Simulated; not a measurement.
# Relaxation around Ca on the Zn site in CaZnC₂O₆

Ca on the Zn site in CaZnC₂O₆, a crystal with space group R3̄: charge state +1, in a supercell of 80 atoms whose total spin moment was set to 1 μB. The atoms were relaxed with PBEsol.

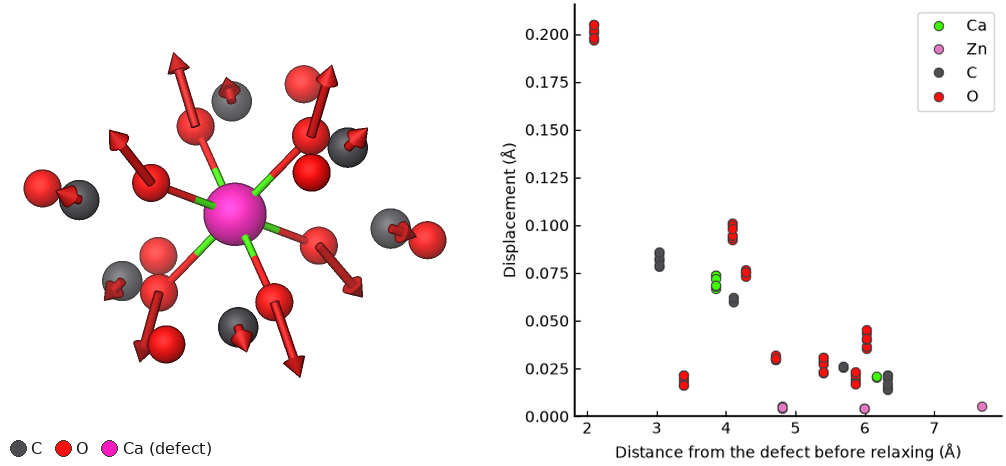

Left: the surroundings of the defect before relaxing, with arrows 7 times as long as the displacements. Right: how far each other atom moves.

The nearest neighbours of the Ca atom are six O. Their distance from it grows from 2.10 to 2.28 Å on average. The largest displacement of another atom is 0.21 Å; beyond 4.8 Å, half the shortest distance between a defect and its periodic image, no atom moves by more than 0.05 Å.

Cost of the run (relaxation of atoms, PBEsol, spin-polarised, Ca9Zn7C16O48, 80 atoms, charge +1, k-mesh 1×1×1, cutoff 420 eV): 3.9 min of wall time on 4 threads of AMD EPYC 7R32 (Zen 2), shared host.
